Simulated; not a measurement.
System: NbRu, space group P4/mmm (No. 123).

Structure:
```
Nb Ru
1.0
     3.04800    0.00000    0.00000
     0.00000    3.04800    0.00000
     0.00000    0.00000    3.39680
Nb Ru
1 1
Direct
  0.00000 0.00000 0.00000
  0.50000 0.50000 0.50000
```

Input of one of the runs behind the figure:
```
crystal:
  lattice:
    - [3.0173944297, 0.0, 0.0]
    - [0.0, 3.0173944297, 0.0]
    - [0.0, 0.0, 3.3617012307]
  atoms:
    - { symbol: Nb, position: [0.0, 0.0, 0.0] }
    - { symbol: Ru, position: [0.5, 0.5, 0.5] }
basis:
  ecutwfc: 500
kpoints:
  mp_grid: { grid: [14, 14, 12] }
hamiltonian:
  xc: r2scan
scf:
  occupations: { method: gaussian, width: 0.1 }
output:
  forces: true
  stress: true
  eigenvalues: true
relax:
  adjacent_minimum: "off"
  f_tol: 0.008
  max_steps: 50
  cell: { stress_tol: 0.08, p_target: 8.0 }
```

Command:
```bash
dft run input.yaml --threads 1 --pin off --max-ram 2560MiB --backend cpu --events-out ev --progress --plain --runs-dir out
```

Method: volume, enthalpy and cell of a crystal along a series of hydrostatic pressures at zero temperature, keeping its symmetry; changes are against the given cell; the k mesh follows the cell and the gap; plane waves with PAW datasets, Γ-centred k mesh; energies extrapolated to zero smearing. Level: r2SCAN, no spin polarisation.

- wave cutoff: 500 eV
- occupations: Gaussian
- k mesh at zero pressure: 14×14×12
- smearing width at zero pressure: 0.1 eV

The change of b equals the change of a.

Predict the volume change, change of a, change of c and enthalpy change against applied pressure. The applied pressure takes the values −3, 0, 3, 8, 15, 30, 60 GPa.

The volume change falls from 1.24 % at applied pressure −3 GPa to −15.65 % at 60 GPa. The change of a falls from 0.39 % at applied pressure −3 GPa to −5.69 % at 60 GPa. The change of c falls from 0.45 % at applied pressure −3 GPa to −5.16 % at 60 GPa. The enthalpy change rises from −0.30 eV/atom at applied pressure −3 GPa to 5.38 eV/atom at 60 GPa. The solid is metallic at every point.

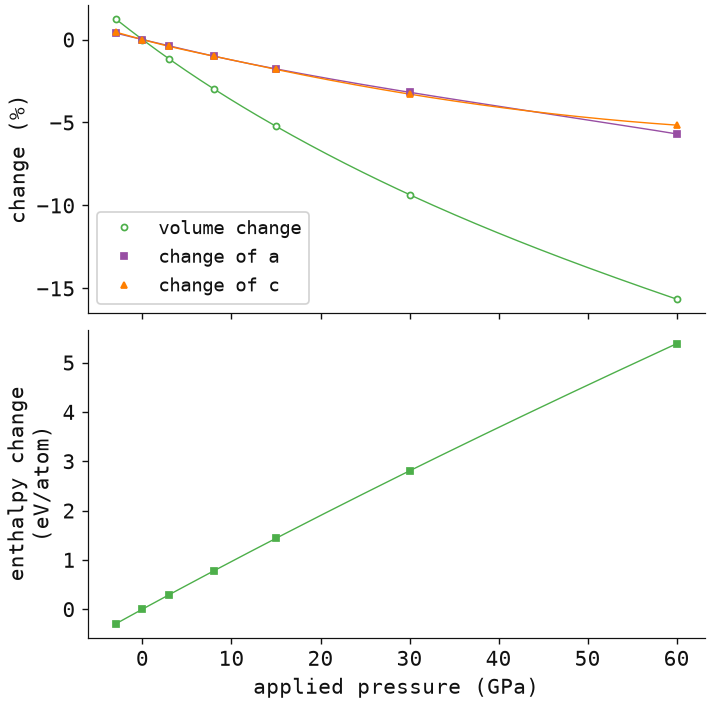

Limits of the calculation: far from the equilibrium volume.

Time and hardware: 7 timed runs behind this (inputs of 2 atoms) needed 64 s to 1.7 min of wall time each (median 93 s), on one thread of Arm Neoverse V2. Of these: r2SCAN cell relaxation, 1.7 min. The hosts were shared with other jobs. The program was a development build.
